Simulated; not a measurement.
# Band gap of Rb2LiVO4 (Cmc2_1) from density functionals to GW

Aim: the gap of Rb2LiVO4 (Cmc2_1) at several levels of theory on one structure, with the time that each takes.

Program: an electronic-structure code. Level of theory: density functionals, hybrids and G0W0, plane waves, PAW. Results are calculated unless marked as measured.

**The experiments to reproduce.**

- Gap 3.8 eV: optical gap from diffuse reflectance; UV-vis-NIR diffuse reflectance; powder (polycrystalline, solid-state reaction) (“Growth, Properties, and Theoretical Analysis of M2LiVO4 (M = Rb, Cs) Crystals: Two Potential Mid-Infrared Nonlinear Optical Materials”, 2017, pmc:5432528).

Report form: the programs' logs are mostly left out.

In doubt: masses and optical values from hybrid runs of this build are listed as unsure (step 8), which bears on the screening that GW takes from such a start.

### 1. Starting point

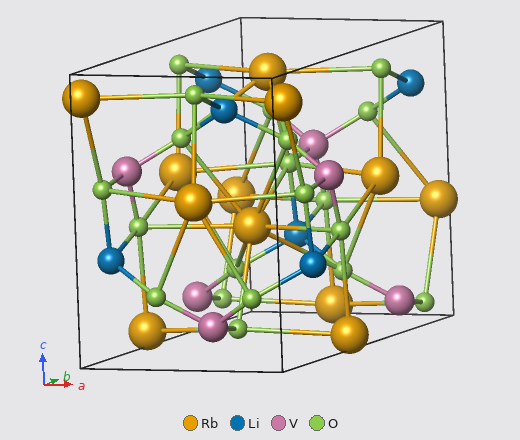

The starting structure, seen slightly off an axis (rubidium orange, lithium blue, vanadium pink, oxygen green). This picture shows the conventional cell, with its axes. Some periodic images of atoms are drawn too.

Coordinates:

```cif
data_structure
_symmetry_space_group_name_H-M 'Cmc2_1'
_symmetry_Int_Tables_number 36
_cell_length_a 5.8790
_cell_length_b 11.7010
_cell_length_c 7.9330
_cell_angle_alpha 90.000
_cell_angle_beta 90.000
_cell_angle_gamma 90.000
_cell_volume 545.71
loop_
_atom_site_label
_atom_site_type_symbol
_atom_site_symmetry_multiplicity
_atom_site_Wyckoff_symbol
_atom_site_fract_x
_atom_site_fract_y
_atom_site_fract_z
_atom_site_occupancy
Rb1 Rb 4 a 0.00000 0.39500 0.05120 1
Rb2 Rb 4 a 0.50000 0.43830 0.40680 1
Li1 Li 4 a 0.50000 0.30110 0.82840 1
V1 V 4 a 0.00000 0.30950 0.61060 1
O1 O 8 b 0.23610 0.35520 0.71830 1
O2 O 4 a 0.00000 0.36600 0.41130 1
O3 O 4 a 0.00000 0.16500 0.57640 1
```

The cell and positions come from the Crystallography Open Database and are kept as given unless a step says otherwise.

The logs state that the PAW files were generated under PBE.

### 2. LDA on the 4×4×4 mesh

This step: DFT, LDA, plane waves, PAW; PAW set soft_1.

The input, input.yaml:

```yaml
crystal:
  lattice:
    - [2.9395, -5.8505, 0.0]
    - [2.9395, 5.8505, 0.0]
    - [0.0, 0.0, 7.933]
  atoms:
    - { symbol: Rb, position: [0.605, 0.395, 0.9488] }
    - { symbol: Rb, position: [0.395, 0.605, 0.4488] }
    - { symbol: Rb, position: [0.0617, 0.9383, 0.5932] }
    - { symbol: Rb, position: [0.9383, 0.0617, 0.0932] }
    - { symbol: Li, position: [0.1989, 0.8011, 0.1716] }
    - { symbol: Li, position: [0.8011, 0.1989, 0.6716] }
    - { symbol: V, position: [0.6905, 0.3095, 0.3894] }
    - { symbol: V, position: [0.3095, 0.6905, 0.8894] }
    - { symbol: O, position: [0.4087, 0.1191, 0.2817] }
    - { symbol: O, position: [0.5913, 0.8809, 0.7817] }
    - { symbol: O, position: [0.8809, 0.5913, 0.2817] }
    - { symbol: O, position: [0.1191, 0.4087, 0.7817] }
    - { symbol: O, position: [0.634, 0.366, 0.5887] }
    - { symbol: O, position: [0.366, 0.634, 0.0887] }
    - { symbol: O, position: [0.835, 0.165, 0.4236] }
    - { symbol: O, position: [0.165, 0.835, 0.9236] }
kpoints:
  mp_grid: { grid: [4, 4, 4] }
  band_path:
    path:
      - [0.0, 0.0, 0.0]
      - [-0.5, 0.5, 0.0]
      - [-0.68688959, 0.31311041, 0.0]
      - [-0.31311041, -0.31311041, 0.0]
      - [0.0, 0.0, -0.5]
      - [-0.31311041, -0.31311041, -0.5]
      - [-0.68688959, 0.31311041, -0.5]
      - [-0.5, 0.5, -0.5]
      - [-0.5, 0.0, 0.0]
    npoints: 1
hamiltonian:
  xc: lda
  pseudopotentials: { kind: paw, paw: { folder: soft_1 }, xc_functional: pbe }
scf:
  occupations: { method: fixed }
  n_extra_bands: 9
output:
  eigenvalues: true
  forces: true
  stress: true
```

On the command line:

```
$ dft run input.yaml --threads 24 --pin off --max-ram 82944MiB --backend cuda --events-out ev --progress --plain --runs-dir out --devices 1 --max-vram 78GiB
```

It took 1.7 s on 1 × NVIDIA GB200 (shared by 2 runs) with 24 threads of Arm Neoverse V2, shared host; peak memory 1.1 GiB; 8 s of CPU time.

Numbers from this step:

| Property | Result |
| --- | --- |
| pressure | -3.967 GPa |
| gap | 3.895 eV |
| valence top at | Y |
| conduction bottom at | k = (-0.500, 0.000, 0.000) |
| least direct gap | 3.970 eV |

Over mesh and listed points the gap is 3.895 eV, from k = (-0.500, 0.500, 0.000) to k = (-0.500, 0.000, 0.000). The least direct gap found is 3.970 eV, at k = (-0.500, 0.500, 0.000).

### 3. r2SCAN on the 4×4×4 mesh

Levels along a band path and on the mesh show where this functional puts the band edges.

This step: DFT, r2SCAN, plane waves, PAW; PAW set soft_1.

input.yaml, the sections that differ from step 2:

```yaml
kpoints:
  mp_grid: { grid: [4, 4, 4] }
  band_path:
    path:
      - [[0.0, 0.0, 0.0], [-0.5, 0.5, 0.0], [-0.68688959, 0.31311041, 0.0]]
      - [[-0.31311041, -0.31311041, 0.0], [0.0, 0.0, 0.0], [0.0, 0.0, -0.5], [-0.31311041, -0.31311041, -0.5]]
      - [[-0.68688959, 0.31311041, -0.5], [-0.5, 0.5, -0.5], [-0.5, 0.5, 0.0]]
      - [[0.0, 0.0, 0.0], [-0.5, 0.0, 0.0], [-0.5, 0.0, -0.5], [0.0, 0.0, -0.5], [-0.5, 0.5, -0.5]]
    npoints: 10
hamiltonian:
  xc: r2scan
  pseudopotentials: { kind: paw, paw: { folder: soft_1 } }
scf:
  occupations: { method: fermi_dirac, width: 0.02 }
  n_extra_bands: 9
# crystal, output: as in step 2
```

Elapsed: 2.8 s, on 1 × NVIDIA GB200 (shared by 2 runs) with 24 threads; peak memory 1.4 GiB.

Numbers from this step:

```
pressure             : -0.6051 GPa
filled bands         : 58
gap                  : 4.354 eV
valence top at       : Y
conduction bottom at : S
least direct gap     : 4.427 eV
```

Over mesh and path the gap is 4.354 eV, from k = (-0.500, 0.500, 0.000) to k = (-0.500, 0.000, 0.000). The least direct gap found is 4.427 eV, at k = (-0.500, 0.500, 0.000). r2SCAN against LDA: 4.354 − 3.895 = +0.459 eV. The runs also differ in plane-wave cutoff (420 eV and 500 eV), so how much of this comes from the functional alone is not known.

### 4. r2SCAN+SOC on the 4×4×4 mesh

This run has two-component orbitals with spin-orbit coupling.

This step: DFT, r2SCAN with spin-orbit coupling, plane waves, PAW; PAW set soft_1.

input.yaml, the sections that differ from step 3:

```yaml
kpoints:
  mp_grid: { grid: [4, 4, 4] }
  band_path:
    path:
      - [0.0, 0.0, 0.0]
      - [-0.5, 0.5, 0.0]
      - [-0.68688959, 0.31311041, 0.0]
      - [-0.31311041, -0.31311041, 0.0]
      - [0.0, 0.0, -0.5]
      - [-0.31311041, -0.31311041, -0.5]
      - [-0.68688959, 0.31311041, -0.5]
      - [-0.5, 0.5, -0.5]
      - [-0.5, 0.0, 0.0]
    npoints: 1
hamiltonian:
  xc: r2scan
  pseudopotentials: { kind: paw_fr, paw: { folder: soft_1 } }
scf:
  occupations: { method: fixed }
  n_extra_bands: 18
magnetization:
  noncollinear: true
  spin_orbit: true
# crystal, output: as in step 3
```

It took 3.9 s on 1 × NVIDIA GB200 (shared by 2 runs) with 24 threads; peak memory 1.8 GiB; 28 s of CPU time.

This step gave:

```yaml
pressure: -0.6047 GPa
gap: 4.353 eV
valence_top_at: Y
conduction_bottom_at: k = (-0.500, 0.000, 0.000)
least_direct_gap: 4.427 eV
```

Over mesh and listed points the gap is 4.353 eV, from k = (-0.500, 0.500, 0.000) to k = (-0.500, 0.000, 0.000). The least direct gap found is 4.427 eV, at k = (-0.500, 0.500, 0.000). r2SCAN+SOC against r2SCAN: 4.353 − 4.354 = −0.001 eV, with the same mesh, set of files (read in its fully relativistic form for the spin-orbit run) and cutoff, and both edges at the same k points. The spin-orbit run sees mesh and listed points alone, so its gap is an upper bound: the coupling can move an edge off these points, the more so as this crystal has no centre of inversion, and the change over the zone, its sign included where it is small, is not known.

### 5. HSE06 on the 4×4×2 mesh

HSE06 mixes in a quarter of exact exchange at short range.

This step: DFT, HSE06, plane waves, PAW; PAW set soft_1.

Edit input.yaml of step 4 so:

```diff
@@ -23,3 +23,3 @@
 kpoints:
-  mp_grid: { grid: [4, 4, 4] }
+  mp_grid: { grid: [4, 4, 2] }
   band_path:
@@ -37,13 +37,8 @@
 hamiltonian:
-  xc: r2scan
-  pseudopotentials: { kind: paw_fr, paw: { folder: soft_1 } }
+  xc: hse06
+  pseudopotentials: { kind: paw, paw: { folder: soft_1 } }
 scf:
   occupations: { method: fixed }
-  n_extra_bands: 18
-magnetization:
-  noncollinear: true
-  spin_orbit: true
+  n_extra_bands: 9
 output:
   eigenvalues: true
-  forces: true
-  stress: true
```

Run time: 16 s. Hardware: 1 × NVIDIA GB200 (shared by 2 runs) with 24 threads; peak memory 2.1 GiB; 2.4 min of CPU time.

Numbers from this step:

| Item | Value |
| --- | --- |
| gap | 5.585 eV |
| valence top at | Y |
| conduction bottom at | k = (-0.500, 0.000, 0.000) |
| least direct gap | 5.666 eV |
| exact-exchange fraction | 0.25 |

Over mesh and listed points the gap is 5.585 eV, from k = (-0.500, 0.500, 0.000) to k = (-0.500, 0.000, 0.000). The least direct gap found is 5.666 eV, at k = (-0.500, 0.500, 0.000). HSE06 against LDA: 5.585 − 3.895 = +1.690 eV. The runs also differ in mesh (4×4×4 and 4×4×2), so how much of this comes from the functional alone is not known.

### 6. PBE0 on the 4×4×2 mesh

PBE0 mixes in a quarter of exact exchange at all distances.

This step: DFT, PBE0, plane waves, PAW; PAW set soft_1.

Edit input.yaml of step 5 so:

```diff
@@ -37,3 +37,3 @@
 hamiltonian:
-  xc: hse06
+  xc: pbe0
   pseudopotentials: { kind: paw, paw: { folder: soft_1 } }
```

The job ended after 12 s (1 × NVIDIA GB200 (shared by 2 runs) with 24 threads; peak memory 2.1 GiB; 2.2 min of CPU time).

Numbers from this step:

```
gap                     : 6.364 eV
valence top at          : Y
conduction bottom at    : k = (-0.500, 0.000, 0.000)
least direct gap        : 6.446 eV
exact-exchange fraction : 0.25
```

Over mesh and listed points the gap is 6.364 eV, from k = (-0.500, 0.500, 0.000) to k = (-0.500, 0.000, 0.000). The least direct gap found is 6.446 eV, at k = (-0.500, 0.500, 0.000). PBE0 against HSE06: 6.364 − 5.585 = +0.779 eV, with the same mesh, files and cutoff, and both edges at the same k points.

### 7. G0W0@r2SCAN, 4×4×2 mesh, 918 empty bands, screening to 130 eV, PAW set soft_1 files

G0W0 replaces the xc potential by a self-energy built once from the orbitals of the start. Levels are corrected in the window of bands that the input names, at points of the mesh.

This step: G0W0 on r2SCAN, plane waves, PAW; PAW set soft_1.

Edit input.yaml of step 6 so:

```diff
@@ -24,16 +24,4 @@
   mp_grid: { grid: [4, 4, 2] }
-  band_path:
-    path:
-      - [0.0, 0.0, 0.0]
-      - [-0.5, 0.5, 0.0]
-      - [-0.68688959, 0.31311041, 0.0]
-      - [-0.31311041, -0.31311041, 0.0]
-      - [0.0, 0.0, -0.5]
-      - [-0.31311041, -0.31311041, -0.5]
-      - [-0.68688959, 0.31311041, -0.5]
-      - [-0.5, 0.5, -0.5]
-      - [-0.5, 0.0, 0.0]
-    npoints: 1
 hamiltonian:
-  xc: pbe0
+  xc: r2scan
   pseudopotentials: { kind: paw, paw: { folder: soft_1 } }
@@ -41,4 +29,7 @@
   occupations: { method: fixed }
-  n_extra_bands: 9
-output:
-  eigenvalues: true
+gw:
+  n_empty_bands: 918
+  ecut_chi: 130.0
+  qp_bands: [v4, c4]
+  qp_kpoints: band_edges
+  screening: { model: contour_deformation }
```

Elapsed: 44 s, on 1 × NVIDIA GB200 (shared by 2 runs) with 24 threads; peak memory 6.3 GiB; 2.4 min of CPU time.

This step gave:

```yaml
bands_summed: 976
rpa_eps_infinity_on_this_mesh_eigenvalues: 2.516, 2.569, 2.604
plane_waves_in_the_screening_matrix: 909
g0w0_gap_over_the_corrected_points: 6.947 eV
k_of_the_valence_top: -0.5, -0.5, 0
k_of_the_conduction_bottom: 0, -0.5, 0
starting_gap_on_the_mesh: 4.354 eV
z_at_the_valence_top: 0.7563
z_at_the_conduction_bottom: 0.7623
least_direct_g0w0_gap_over_the_corrected_points: 7.056 eV
```

Over all 14 irreducible mesh points the G0W0 gap is 6.947 eV, from k = (-0.500, -0.500, 0.000) to k = (0.000, -0.500, 0.000). The r2SCAN gap of this run on the mesh is 4.354 eV. The two states that bound the G0W0 gap lie that far apart at the start, so the correction of the gap is 6.947 − 4.354 = +2.593 eV.

### 8. G0W0@HSE06, 4×4×2 mesh, 426 empty bands, screening to 78 eV, PAW set soft_1 files

This step: G0W0 on HSE06, plane waves, PAW; PAW set soft_1.

Edit input.yaml of step 7 so:

```diff
@@ -25,3 +25,3 @@
 hamiltonian:
-  xc: r2scan
+  xc: hse06
   pseudopotentials: { kind: paw, paw: { folder: soft_1 } }
@@ -30,4 +30,4 @@
 gw:
-  n_empty_bands: 918
-  ecut_chi: 130.0
+  n_empty_bands: 426
+  ecut_chi: 78
   qp_bands: [v4, c4]
```

It took 49 s on 1 × NVIDIA GB200 (shared by 2 runs) with 24 threads; peak memory 3.1 GiB; 2.8 min of CPU time.

This step gave:

```
bands summed                                    : 484
RPA ε∞ on this mesh (eigenvalues)               : 2.368, 2.410, 2.443
plane waves in the screening matrix             : 431
G0W0 gap over the corrected points              : 7.350 eV
k of the valence top                            : -0.5, -0.5, 0
k of the conduction bottom                      : 0, -0.5, 0
starting gap on the mesh                        : 5.585 eV
Z at the valence top                            : 0.7867
Z at the conduction bottom                      : 0.7938
least direct G0W0 gap over the corrected points : 7.480 eV
```

Over all 14 irreducible mesh points the G0W0 gap is 7.350 eV, from k = (-0.500, -0.500, 0.000) to k = (0.000, -0.500, 0.000). The HSE06 gap of this run on the mesh is 5.585 eV. The two states that bound the G0W0 gap lie that far apart at the start, so the correction of the gap is 7.350 − 5.585 = +1.765 eV. G0W0@HSE06 against G0W0@r2SCAN with 484 bands (a further run, in the table below): 7.350 − 7.056 = +0.294 eV. The runs also differ in plane-wave cutoff (500 eV and 420 eV), so how much of this comes from the start alone is not known.

### 9. G0W0@LDA, 4×4×2 mesh, 426 empty bands, screening to 78 eV, PAW set soft_1 files

This step: G0W0 on LDA, plane waves, PAW; PAW set soft_1.

Edit input.yaml of step 8 so:

```diff
@@ -25,4 +25,4 @@
 hamiltonian:
-  xc: hse06
-  pseudopotentials: { kind: paw, paw: { folder: soft_1 } }
+  xc: lda
+  pseudopotentials: { kind: paw, paw: { folder: soft_1 }, xc_functional: pbe }
 scf:
```

Wall time 14 s (1 × NVIDIA GB200 (shared by 2 runs) with 24 threads); peak memory 2.5 GiB.

Numbers from this step:

```
bands summed                                    : 484
RPA ε∞ on this mesh (eigenvalues)               : 2.752, 2.825, 2.862
plane waves in the screening matrix             : 431
G0W0 gap over the corrected points              : 6.928 eV
k of the valence top                            : -0.5, -0.5, 0
k of the conduction bottom                      : 0, -0.5, 0
starting gap on the mesh                        : 3.895 eV
Z at the valence top                            : 0.7457
Z at the conduction bottom                      : 0.7570
least direct G0W0 gap over the corrected points : 7.043 eV
```

Over all 14 irreducible mesh points the G0W0 gap is 6.928 eV, from k = (-0.500, -0.500, 0.000) to k = (0.000, -0.500, 0.000). The LDA gap of this run on the mesh is 3.895 eV. The two states that bound the G0W0 gap lie that far apart at the start, so the correction of the gap is 6.928 − 3.895 = +3.033 eV. G0W0@LDA against G0W0@HSE06 with 484 bands: 6.928 − 7.350 = −0.422 eV, with the same mesh, files and cutoffs, and both edges at the same k points. The program marks 37 of the 112 corrected levels as in doubt (energies apart), neither edge state among them.

(Continued in part 2 of 2.)

[Paths, hosts, dates, memory and timing lines, banners, echoed tables and standing remarks are left out of the program output.]

[Logs are printed without paths, hosts, clocks, repeated set-up lines and the standing remarks that a program may print on its own settings, such as how far it seeks lower states.]

[Runs of the session that timed out or met a known fault of the program may be left out.]

[Cells called generated may have been cut or substituted from an entry of the Crystallography Open Database or the Materials Project.]

[Hosts, paths, dates, database ids (printed as entryN), source tags and the programs' standing remarks are cut or masked in the printed files.]

[Where an RPA ε∞ is given, it is that of the G0W0 mesh and is not shown converged in it. Names of k-points follow the symmetry that the program found, which can be lower than the space group named. Band edges on a path are those of the sampled points; other points can move an edge, and change direct to indirect where valleys lie close.]

[Hybrid gaps are those of their k-mesh and are not shown converged in it.]
